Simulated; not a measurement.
# Zone-centre vibrations of MgO

MgO (space group P6₃/mmc, No. 194); a = 3.494 Å and c = 4.194 Å. The modes were computed with PBEsol by linear response, at the computed lattice constants. Each line is drawn with a width of 6 cm⁻¹, chosen for the plot; the lines are those of transverse modes, and the longitudinal ones of polar modes lie higher.

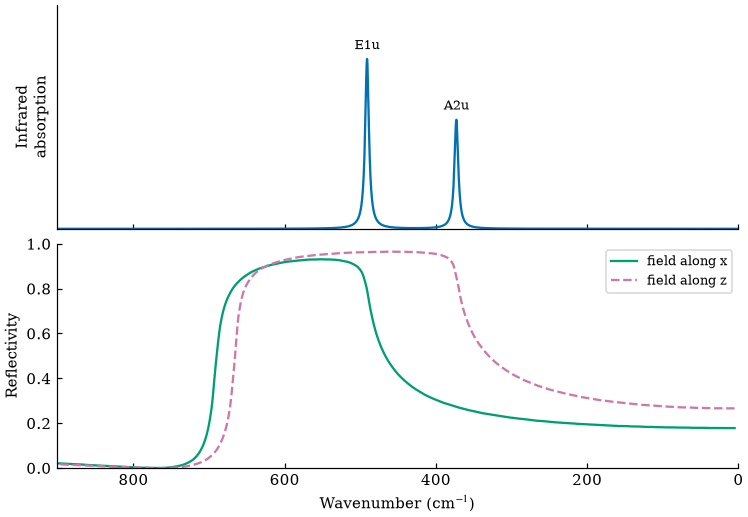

The primitive cell has four atoms, so there are 9 optical modes at the zone centre; they fall on six frequencies. In the infrared spectrum the E1u mode at 491.1 cm⁻¹ is the strongest. With the field along x more than 80 % of the light is reflected from about 490 to 670 cm⁻¹: the reststrahlen band. The reflectivity treats each mode as an oscillator whose damping is assumed to be 2 % of its frequency.

| frequency (cm⁻¹) | modes | infrared (strongest = 100) |
| --- | --- | --- |
| 288.7 | 2 | 0 |
| 373.0 | 1 | 64 |
| 405.1 | 1 | 0 |
| 491.1 | 2 | 100 |
| 499.3 | 2 | 0 |
| 532.2 | 1 | 0 |

This is not the usual form of MgO, which has the space group Fm3̄m.

The run (DFPT phonons, PBEsol, MgO, 4 atoms, k-mesh 9×9×6, cutoff 420 eV) took 2 min on 2 threads of Arm Neoverse N1, shared host.
